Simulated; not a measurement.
# KBr (Pm-3m): from the cell to its phonons, part 2 of 3

Wanted: phonon frequencies of KBr (Pm-3m) and what follows from them.

DFT LDA, scalar-relativistic, plane waves, PAW; PAW set soft_1.

So far. Step 4 (Tight relaxation): The forces vanish by symmetry and the pressure is 0.000 GPa, within the tolerances set. The cell now holds 28.06 Å³/atom. The relaxed cell has a = 3.828 Å (conventional setting).

## (5) Zone-centre response

The zone centre comes first: it holds the modes that light can see, as far as symmetry allows. The response to a homogeneous field gives the Born charges and the dielectric tensor.

Contents of input.yaml:

```yaml
crystal:
  lattice:
    - [3.8284122424, 0.0, 0.0]
    - [0.0, 3.8284122424, 0.0]
    - [0.0, 0.0, 3.8284122424]
  atoms:
    - { symbol: K, position: [0.0, 0.0, 0.0] }
    - { symbol: Br, position: [0.5, 0.5, 0.5] }
kpoints:
  mp_grid: { grid: [8, 8, 8] }
hamiltonian:
  xc: lda
  pseudopotentials: { kind: paw, paw: { folder: soft_1 }, xc_functional: pbe }
scf:
  occupations: { method: fixed }
output:
  eigenvalues: true
phonons:
  method: dfpt
  dielectric: true
  rigid_motions: translations
```

Run with:

```
> dft run input.yaml --threads 4 --pin off --max-ram 10240MiB --backend cpu --events-out ev --progress --plain --runs-dir out
```

Numbers of over 12 decimals in the logs are rounded to 6 here.

The log of the run:

```text
[...]
Crystal: 2 atoms, lattice volume = 56.112 Å³
Basis set: ecut = 420 eV, 1045 PW (Γ), exchange–correlation on 54×54×54 points (8 copies of the dense FFT grid, shifted against one another)
Bands: 12, of which v1, the nominal top of the filled ones, is band 8 counted from 1 (7 counted from 0)
Symmetry: 48 space group operations
k-points: 75 of 512 (irreducible under 8 space group operations, time reversal used)
[...]
SCF iter   1: F=—  HF=-4194.249520 eV  |F-HF|=—  |Δ(HF+E_count)|=         —  Δρ=3.91e-2  dr2=1.48e0  ethr=3.10e-3  ⟨swp⟩=4.3  Hψ=4887  notcnv=0  defer=127
[...]
SCF iter   7: F=-4193.590739 eV  HF=-4193.590739 eV  |F-HF|=0.00e0  |Δ(HF+E_count)|=   1.47e-8  Δρ=3.49e-7  dr2=2.44e-11  ethr=1.00e-12  ⟨swp⟩=7.9  Hψ=7108  notcnv=0
SCF 1 converged in 7 iterations: F = -4193.590739 eV  dr2 = 2.44e-11
[...]
DFPT response loops at Γ: preconditioner auto → none (the input reference at scf.mixing.eps_inf says where Resta's filter doesn't serve); β = 0.50; Broyden in place of MSR1
── the response to a field inside a basis, on 8×8×8 k-points: an SCF that follows is theirs, and a resumed run solves both again ──
Bands: 9, of which v1, the nominal top of the filled ones, is band 8 counted from 1 (7 counted from 0)
k-points: 20 of 512
[...]
Eigensolver: Dense (20 Hₖ)
SCF iter   1: F=—  HF=-4193.590354 eV  |F-HF|=—  |Δ(HF+E_count)|=         —  Δρ=5.13e-5  dr2=2.54e-7  ethr=1.00e-1
[...]
SCF iter   2: F=-4193.590354 eV  HF=-4193.590354 eV  |F-HF|=9.63e-8  |Δ(HF+E_count)|=   2.78e-7  Δρ=2.56e-5  dr2=5.97e-8  ethr=1.59e-9
SCF 1 converged in 2 iterations: F = -4193.590354 eV  dr2 = 5.97e-8
[...]
SCF converged after 7 iterations
Free energy (F): -4193.590739 eV
[...]
Internal energy: -4193.590739 eV  (E = F + TS)
E sigma→0 (E₀):  -4193.590739 eV
Fermi energy:    3.460581 eV
[...]
--- Band table (eV; the first three rows and the last of 75) ---
  k-point 0: bands = [... 4 lower, -8.2956, 3.1379, 3.1379, 3.1379, 7.4900, 8.7843, 8.7843, 13.2526]
  k-point 1: bands = [... 4 lower, -8.2702, 2.6732, 3.1353, 3.1353, 7.9344, 8.9199, 9.2355, 13.1994]
  k-point 2: bands = [... 4 lower, -8.2024, 1.8148, 3.1283, 3.1283, 8.8049, 9.3149, 10.3594, 13.1451]
  k-point 74: bands = [... 4 lower, -8.4871, 1.5174, 1.5174, 1.5174, 10.9355, 10.9355, 10.9355, 13.3237]
--- Phonons (Γ-DFPT): 2 representative perturbations + reference, on 75 of 512 k-points (Σ response iterations 6) ---
  k mesh reduced under 8 symmetry operations, with k and −k counted as one. Each operation leaves every solved perturbation unchanged. A smaller set is not considered because the run solves the response to a homogeneous field
  ASR residual: 2.857e-4 → 0.000e0 eV/Å²; symmetrization residual: 2.925e-6 eV/Å²
  ASR residual per site (eV/Å²): 2.86e-4 2.92e-5
  Γ frequencies (cm⁻¹): 0.00 0.00 0.00 106.06 106.06 106.06
  ε∞ (high-frequency dielectric tensor):
        3.129799     0.000000     0.000000
        0.000000     3.129799     0.000000
        0.000000     0.000000     3.129799
  ε⁰ (static dielectric tensor: ions relaxed, cell fixed):
        7.351743     0.000000     0.000000
        0.000000     7.351743     0.000000
        0.000000     0.000000     7.351743
  ε⁰ − ε∞ (ionic part):
        4.221944     0.000000     0.000000
        0.000000     4.221944     0.000000
        0.000000     0.000000     4.221944
  softest optical mode at Γ: 106.06 cm⁻¹; the repairs (sum rule, projections) moved no ω² at Γ by more than (1.45 cm⁻¹)²
  Born effective charges Z* (e; rows j = field, columns β = displacement):
    site 0:
         1.19239    0.00000    0.00000
         0.00000    1.19239    0.00000
         0.00000    0.00000    1.19239
    site 1:
        -1.19239   -0.00000   -0.00000
        -0.00000   -1.19239    0.00000
         0.00000    0.00000   -1.19239
  Z* charge neutrality: 1.414e-3 e pre-enforcement
  solved inside a basis spanned on kpoints, on 8×8×8 k-points, its susceptibility summed on 12×12×12: ε∞ is read to err by 7.1e-3, Z* by 1.0e-2 e (field_mesh: kpoints solves on kpoints); Z* is corrected for what the basis lacks
  optical modes at Γ without the LO–TO term, one row a degenerate level:
      ω (cm⁻¹)  modes    IR ((D/Å)²/amu)
        106.06      3             3.7484
  optical modes at Γ + LO–TO along q̂ = [1.0000, 0.0000, 0.0000]:
      ω (cm⁻¹)  modes    IR ((D/Å)²/amu)
        106.06      2             2.4989
        162.55      1             1.2495
  optical modes at Γ + LO–TO along q̂ = [0.0000, 1.0000, 0.0000]:
      ω (cm⁻¹)  modes    IR ((D/Å)²/amu)
        106.06      2             2.4989
        162.55      1             1.2495
  optical modes at Γ + LO–TO along q̂ = [0.0000, 0.0000, 1.0000]:
      ω (cm⁻¹)  modes    IR ((D/Å)²/amu)
        106.06      2             2.4989
        162.55      1             1.2495
```

Elapsed: 7.5 s, on 4 threads of Arm Neoverse V2, shared host; peak memory 0.47 GiB.

This step gave:

```yaml
sum_rule_residual_before_enforcement: 2.86e-4 eV/Å²
miss_of_the_charge_sum_rule: 0.001414 e
estimated_error_of_the_dielectric_tensor: 0.007071
estimated_error_of_the_born_charges: 0.01041 e
point_group: m-3m
highest_optical_mode_at_the_zone_centre_no_lo_to_term: 106.1 cm⁻¹
lowest_optical_zone_centre_mode: 106.1 cm⁻¹
mean_high_frequency_dielectric_constant: 3.130
largest_born_charge_third_of_the_trace: 1.192 e
mean_static_dielectric_constant: 7.352
top_of_the_zone_centre_spectrum_with_the_field: 162.6 cm⁻¹
```

Without the LO-TO term. Patterns of degenerate modes are one choice out of their space. The modes at Γ (shares of kinetic energy by element, %):

| mode | frequency (cm⁻¹) | symmetry | K % | Br % |
| --- | --- | --- | --- | --- |
| 1 | 0.0 | acoustic | 33 | 67 |
| 2 | 0.0 | acoustic | 33 | 67 |
| 3 | 0.0 | acoustic | 33 | 67 |
| 4 | 106.1 | T1u | 67 | 33 |
| 5 | 106.1 | T1u | 67 | 33 |
| 6 | 106.1 | T1u | 67 | 33 |

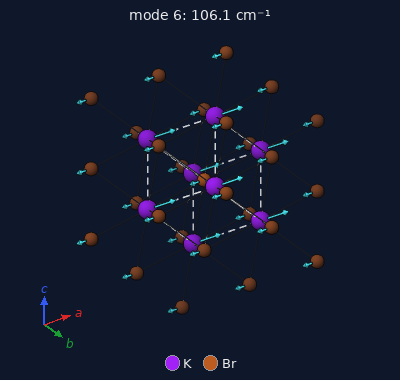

Displacement patterns of mode 6 at Γ; arrows are exaggerated. Some periodic images of atoms are drawn too.

Optical modes at the zone centre, without and with the macroscopic field of the longitudinal modes; each column is sorted by frequency, so a row need not hold one and the same mode. Modes with and without the field, by row:

| rank among optical modes | no field (cm⁻¹) | q along (1, 0, 0) (cm⁻¹) |
| --- | --- | --- |
| 1 | 106.1 | 106.1 |
| 2 | 106.1 | 106.1 |
| 3 | 106.1 | 162.6 |

Born charge (rows field, columns displacement) (e), principal values of the symmetric part by kind of site:

| atom | atoms with these values | low | middle | high | mean |
| --- | --- | --- | --- | --- | --- |
| K1 | 1 | 1.19 | 1.19 | 1.19 | 1.19 |
| Br2 | 1 | -1.19 | -1.19 | -1.19 | -1.19 |

In full for Br2:

```
-1.19  0.00  0.00
 0.00 -1.19  0.00
 0.00  0.00 -1.19
```

High-frequency dielectric tensor:

```
3.13 0.00 0.00
0.00 3.13 0.00
0.00 0.00 3.13
```

Static dielectric tensor (ions relaxed, fixed cell):

```
7.35 0.00 0.00
0.00 7.35 0.00
0.00 0.00 7.35
```

Transverse modes. Lines of the infrared spectrum (strongest = 100):

| position (cm⁻¹) | label | relative intensity |
| --- | --- | --- |
| 106 | T1u | 100 |

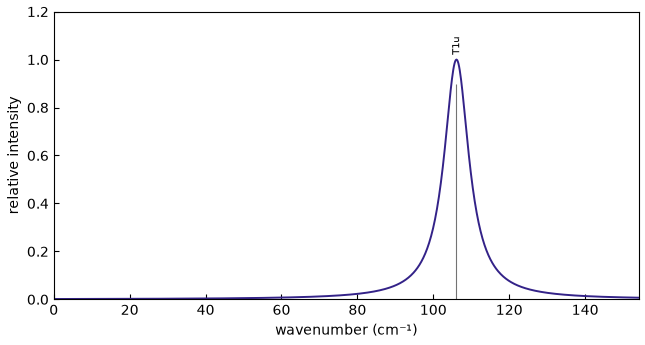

The infrared spectrum, broadened with Lorentzians of width 8 cm⁻¹; bars mark the lines.

Before it was imposed, the acoustic sum rule was missed by 2.9e-4 eV/Å² and the charge sum rule by 0.0014 e. Small misses are needed for a sound result but don't prove that mesh and cutoff are converged. The lowest optical mode is real, 106 cm⁻¹.

## (6) The dispersion

Stability and thermal properties need the whole zone. Linear response on a 4×4×4 q mesh gives force constants as far as a supercell of that size would, and the tensors from the zone-centre run are typed in so that the long-range dipole term is interpolated apart.

input.yaml, the sections that differ from step 5:

```yaml
phonons:
  method: dfpt
  qmesh: [4, 4, 4]
  temperatures: { t_max: 1000, t_step: 50 }
  qpath:
    path:
      - [[0.0, 0.0, 0.0], [0.0, 0.5, 0.0], [0.5, 0.5, 0.0], [0.0, 0.0, 0.0], [0.5, 0.5, 0.5], [0.0, 0.5, 0.0]]
      - [[0.5, 0.5, 0.5], [0.5, 0.5, 0.0]]
    npoints: 10
  non_analytic_term:
    high_frequency_dielectric_tensor: [[3.1298, 0.0, 0.0], [0.0, 3.1298, 0.0], [0.0, 0.0, 3.1298]]
    born_effective_charges:
      - { species: K, tensor: [[1.1924, 0.0, 0.0], [0.0, 1.1924, 0.0], [0.0, 0.0, 1.1924]] }
      - { species: Br, tensor: [[-1.1924, 0.0, 0.0], [0.0, -1.1924, 0.0], [0.0, 0.0, -1.1924]] }
    source: "zone-centre run at this cell"
# crystal, kpoints, hamiltonian, scf, output: as in step 5
```

The log of the run:

```text
[...]
Crystal: 2 atoms, lattice volume = 56.112 Å³
Basis set: ecut = 420 eV, 1045 PW (Γ), exchange–correlation on 54×54×54 points (8 copies of the dense FFT grid, shifted against one another)
Bands: 12, of which v1, the nominal top of the filled ones, is band 8 counted from 1 (7 counted from 0)
Symmetry: 48 space group operations
k-points: 35 of 512
[...]
SCF iter   1: F=—  HF=-4194.249547 eV  |F-HF|=—  |Δ(HF+E_count)|=         —  Δρ=3.91e-2  dr2=1.47e0  ethr=3.10e-3  ⟨swp⟩=4.2  Hψ=2279  notcnv=0  defer=58
[...]
SCF iter   8: F=-4193.590739 eV  HF=-4193.590739 eV  |F-HF|=1.82e-12  |Δ(HF+E_count)|=  5.46e-12  Δρ=4.72e-8  dr2=9.80e-13  ethr=1.00e-12  ⟨swp⟩=7.9  Hψ=2626  notcnv=0
SCF 1 converged in 8 iterations: F = -4193.590739 eV  dr2 = 9.80e-13
[...]
NSCF: frozen V_eff on 35 k-points
[...]
DFPT response loops at q = (0, 0, 0) (fractional): preconditioner auto → none (the input reference at scf.mixing.eps_inf says where Resta's filter doesn't serve); β = 0.50; Broyden in place of MSR1
[...]
SCF converged after 8 iterations
Free energy (F): -4193.590739 eV
[...]
Internal energy: -4193.590739 eV  (E = F + TS)
E sigma→0 (E₀):  -4193.590739 eV
Fermi energy:    3.460579 eV
[...]
--- Band table (eV; the first three rows and the last of 35) ---
  k-point 0: bands = [... 4 lower, -8.2956, 3.1379, 3.1379, 3.1379, 7.4900, 8.7843, 8.7843, 13.2526]
  k-point 1: bands = [... 4 lower, -8.2702, 2.6732, 3.1353, 3.1353, 7.9344, 8.9199, 9.2355, 13.1994]
  k-point 2: bands = [... 4 lower, -8.2024, 1.8148, 3.1283, 3.1283, 8.8049, 9.3149, 10.3594, 13.1451]
  k-point 34: bands = [... 4 lower, -8.4871, 1.5174, 1.5174, 1.5174, 10.9355, 10.9355, 10.9355, 13.3237]
--- Phonons (Γ-DFPT): 2 representative perturbations + reference (Σ response iterations 6) ---
  ASR residual: 5.304e-5 → 0.000e0 eV/Å²; symmetrization residual: 2.948e-6 eV/Å²
  ASR residual per site (eV/Å²): 5.30e-5 7.89e-6
  Γ frequencies (cm⁻¹): 0.00 0.00 0.00 106.06 106.06 106.06
--- Phonons (arbitrary-q DFPT): 10 irreducible q on the 4×4×4 mesh ---
  q = [0.0000, 0.0000, 0.0000] (star 1, of the zone-centre solve; hermiticity 5.43e-6, symmetrization 2.13e-13): -0.00 -0.00 0.00 106.06 106.06 106.06
  q = [0.0000, 0.0000, 0.2500] (star 6, 4 solved perturbations in 640 linear systems a pass and spin channel, the states on 200 of 512 k-point pairs; hermiticity 1.91e-6, symmetrization 2.18e-13): 34.10 34.10 76.41 97.10 97.10 161.31
[...]
q = [0.0000, 0.2500, -0.5000] (star 12, 6 solved perturbations on 200 of 512 k-point pairs; hermiticity 3.98e-6, symmetrization 3.74e-14): 53.68 78.60 82.60 90.00 116.66 137.42
[...]
sum rule: each row above includes the acoustic sum rule's correction from the zone centre's row sums; it moved no ω² by more than (0.61 cm⁻¹)²
  mesh force constants: q→R imaginary residual 1.57e-18; ASR residual 5.304e-5 → 0.000e0 eV/Å²; symmetrization residual 1.332e-15 eV/Å²
  interpolated dispersion: 63 rows × 6 modes
  density of states and harmonic sums: on the 16×16×16 q-mesh, interpolated from the force constants of a 4×4×4 supercell (with the dipole–dipole term of supplied tensors)
  largest difference from the sums on the solved wave vectors: F 1.19e-2 eV, S 1.59e-5 and C_V 3.97e-6 eV/K
  zero-point energy: 0.034839 eV/cell   skipped modes (ω ≤ 0): 3   left out of the sums: 1.22e-4 of the cell's modes: C_V's classical limit lies that fraction below 3 k_B per atom; for a crystal, a wire or a layer, F and S can be off by more, and a phonons.interpolated_qmesh denser along its periods is the remedy for the sampling
```

Wall time 68 s (4 threads); peak memory 0.76 GiB.

Numbers from this step:

* sum-rule residual before enforcement: 5.30e-5 eV/Å²
* lowest frequency on the path: 0 cm⁻¹
* highest frequency on the path or at a solved wavevector: 162.6 cm⁻¹
* mean frequency: 93.7 cm⁻¹
* Debye temperature (second moment): 182 K
* logarithmic mean frequency: 88.8 cm⁻¹
* lowest mode on the q mesh (acoustic modes at Γ apart): 34.1 cm⁻¹
* zero-point energy per atom: 17.42 meV
* heat capacity at 300 K: 24.49 J/(mol atoms K)
* vibrational entropy at 300 K: 46.46 J/(mol atoms K)

Frequencies (cm⁻¹) solved at each irreducible wavevector; negative means imaginary. Frequencies by wavevector, by row:

| q in reciprocal lattice units | star | mode 1 | mode 2 | mode 3 | mode 4 | mode 5 | mode 6 |
| --- | --- | --- | --- | --- | --- | --- | --- |
| 0 0 0 | 1 | 0 | 0 | 0 | 106.1 | 106.1 | 106.1 |
| 0 0 0.25 | 6 | 34.1 | 34.1 | 76.4 | 97.1 | 97.1 | 161.3 |
| 0 0 -0.5 | 3 | 57.7 | 57.7 | 81.2 | 81.2 | 110.7 | 156.8 |
| 0 0.25 0.25 | 12 | 42.2 | 64.4 | 89 | 89.8 | 118.7 | 135.3 |
| 0 0.25 -0.5 | 12 | 53.7 | 78.6 | 82.6 | 90 | 116.7 | 137.4 |
| 0 -0.5 -0.5 | 3 | 49.1 | 75.9 | 85.8 | 85.8 | 130.1 | 130.1 |
| 0.25 0.25 0.25 | 8 | 71.1 | 71.1 | 91.4 | 111.6 | 111.6 | 119.1 |
| 0.25 0.25 -0.5 | 12 | 80.4 | 81.6 | 87.8 | 100.6 | 114.2 | 128.1 |
| 0.25 -0.5 -0.5 | 6 | 79.9 | 90.3 | 90.3 | 99.5 | 124.7 | 124.7 |
| -0.5 -0.5 -0.5 | 1 | 96.6 | 96.6 | 96.6 | 117.5 | 117.5 | 117.5 |

Interpolated from a 4×4×4 q mesh, with the LO-TO term (at Γ the limit along the path; where Γ stands inside the path, tables give the limit on arrival). Phonon branches along the path, in cm⁻¹:

| point | branch 1 | branch 2 | branch 3 | branch 4 | branch 5 | branch 6 |
| --- | --- | --- | --- | --- | --- | --- |
| Γ | 0 | 0 | 0 | 106 | 106 | 163 |
| X | 58 | 58 | 81 | 81 | 111 | 157 |
| M | 49 | 76 | 86 | 86 | 130 | 130 |
| Γ | 0 | 0 | 0 | 106 | 106 | 163 |
| R | 97 | 97 | 97 | 118 | 118 | 118 |
| X | 58 | 58 | 81 | 81 | 111 | 157 |
| jump to R | 97 | 97 | 97 | 118 | 118 | 118 |
| M | 49 | 76 | 86 | 86 | 130 | 130 |

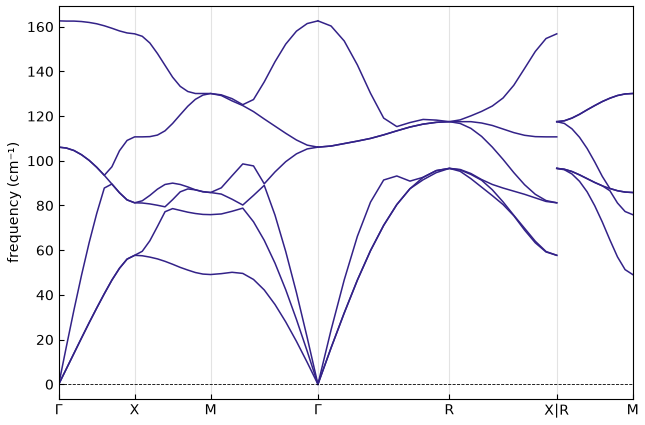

Phonon branches along the path.

Tetrahedra on a 16×16×16 mesh, mean over bins of 2 cm-1. Interpolated from a 4×4×4 q mesh. Table of phonon density of states by wavenumber; read off at these points:

| wavenumber (cm⁻¹) | phonon density of states (1/cm⁻¹/cell) |
| --- | --- |
| 10.0 | 5.2e-4 |
| 20.0 | 0.00252 |
| 30.0 | 0.00658 |
| 40.0 | 0.0135 |
| 50.0 | 0.0363 |
| 53.0 | 0.0508 |
| 60.0 | 0.0413 |
| 70.0 | 0.0374 |
| 80.0 | 0.0709 |
| 90.0 | 0.140 |
| 100.0 | 0.0487 |
| 110.0 | 0.0599 |
| 120.0 | 0.0647 |
| 130.0 | 0.0489 |
| 140.0 | 0.0188 |
| 150.0 | 0.0163 |
| 160.0 | 0.00662 |

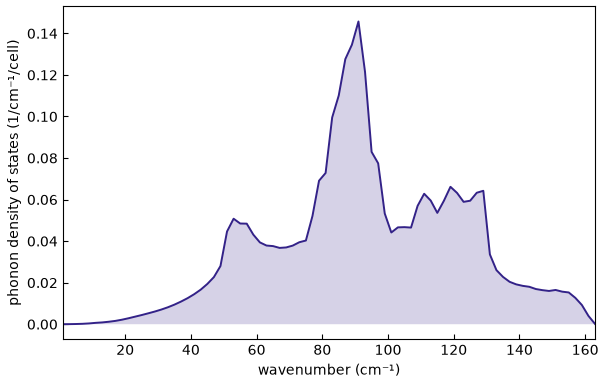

Phonon density of states against wavenumber.

The partial phonon density of states has structure finer than the step of the table below, so its rows give means over 10 cm⁻¹, whole bins alone (the curve runs from -10 to 177 cm⁻¹). Peaks (cm⁻¹: height): Br 54.8: 0.0435, 91.4: 0.0802, 110.2: 0.0245; K 86.6: 0.0552, 123.2: 0.0513, 149.1: 0.0173.

Phonopy on the run's constants, 15x15x15 mesh, Gaussian sigma 2.0 cm-1. Interpolated from a 4×4×4 q mesh. The partial phonon density of states by wavenumber; means over each step; values in 1/cm⁻¹/cell:

| wavenumber (cm⁻¹) | Br | K |
| --- | --- | --- |
| 0 | 6.1e-5 | 3.3e-5 |
| 10 | 4.6e-4 | 2.2e-4 |
| 20 | 0.00183 | 8.5e-4 |
| 30 | 0.00500 | 0.00218 |
| 40 | 0.0101 | 0.00376 |
| 50 | 0.0305 | 0.00608 |
| 60 | 0.0356 | 0.00565 |
| 70 | 0.0317 | 0.00663 |
| 80 | 0.0408 | 0.0344 |
| 90 | 0.0699 | 0.0505 |
| 100 | 0.0277 | 0.0322 |
| 110 | 0.0207 | 0.0341 |
| 120 | 0.0132 | 0.0483 |
| 130 | 0.00659 | 0.0389 |
| 140 | 0.00200 | 0.0169 |
| 150 | 0.00218 | 0.0132 |
| 160 | 0.00159 | 0.00608 |
| 170 | 2.2e-5 | 5.1e-5 |

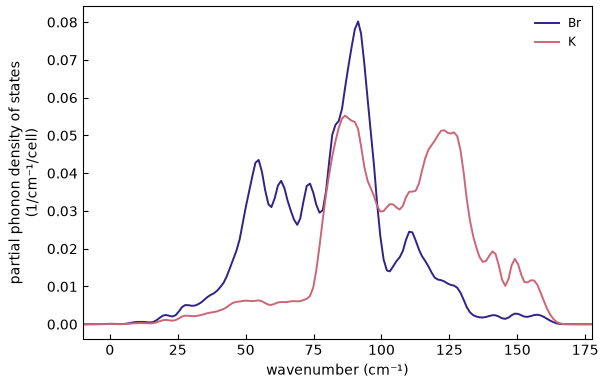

Partial phonon density of states against wavenumber.

Second derivatives of the energy by pair, one row for each kind of neighbour of each atom listed. Each entry sums the pair over the periodic images of the supercell that the q mesh stands for, and in a polar crystal it holds the long-range dipole part too. Force constants by pair, by row:

| atom | neighbour | distance (Å) | third of the trace (eV/Å²) | along the pair's line (eV/Å²) |
| --- | --- | --- | --- | --- |
| K1 | itself | 0 | 1.705 | – |
| K1 | Br | 3.316 | -0.1838 | -0.338 |
| K1 | K | 3.828 | -0.0259 | -0.3504 |
| K1 | K | 5.414 | -0.0019 | -0.0819 |
| K1 | Br | 6.349 | 0.006 | 0.0578 |
| K1 | K | 6.631 | -0.0212 | -0.069 |
| Br2 | itself | 0 | 2.115 | – |
| Br2 | K | 3.316 | -0.1838 | -0.338 |
| Br2 | Br | 3.828 | -0.1046 | -0.5266 |
| Br2 | Br | 5.414 | -2.00e-4 | -0.061 |
| Br2 | K | 6.349 | 0.006 | 0.0578 |
| Br2 | Br | 6.631 | -0.0109 | -0.0514 |

Harmonic thermodynamic functions per atom, from the density of states. Interpolated from a 4×4×4 q mesh. Thermodynamic functions, by row:

| T (K) | F_vib (meV/atom) | S (J/mol-atom/K) | C_V (J/mol-atom/K) |
| --- | --- | --- | --- |
| 0 | 17.42 | 0 | 0 |
| 50 | 16.08 | 8.152 | 14.21 |
| 100 | 8.42 | 20.77 | 21.3 |
| 200 | -22.11 | 36.62 | 23.94 |
| 300 | -65.49 | 46.46 | 24.49 |
| 400 | -117.5 | 53.53 | 24.68 |
| 500 | -175.9 | 59.05 | 24.78 |
| 600 | -239.5 | 63.57 | 24.83 |
| 700 | -307.5 | 67.4 | 24.86 |
| 800 | -379.1 | 70.72 | 24.88 |
| 900 | -453.9 | 73.66 | 24.89 |
| 1000 | -531.6 | 76.28 | 24.9 |

Harmonic mean-square displacement, third of the trace. Interpolated from a 4×4×4 q mesh. Mean square displacements, by row:

| T (K) | K1 U_eq (Å²) | Br2 U_eq (Å²) |
| --- | --- | --- |
| 0 | 0.00446 | 0.00291 |
| 100 | 0.00878 | 0.00727 |
| 300 | 0.02369 | 0.02049 |
| 600 | 0.04686 | 0.04073 |

Symmetry leaves 10 wavevectors to solve. The lowest mode among them, the acoustic zeros apart, lies at q = (0, 0, 0.25) and is real, 34.1 cm⁻¹.

(Part 2 of 3 ends here.)

[Logs are printed without paths, hosts, clocks, repeated set-up lines and the standing remarks that a program may print on its own settings, such as how far it seeks lower states.]

[Hosts, paths, dates, database ids (printed as entryN), source tags and the programs' standing remarks are cut or masked in the printed files.]
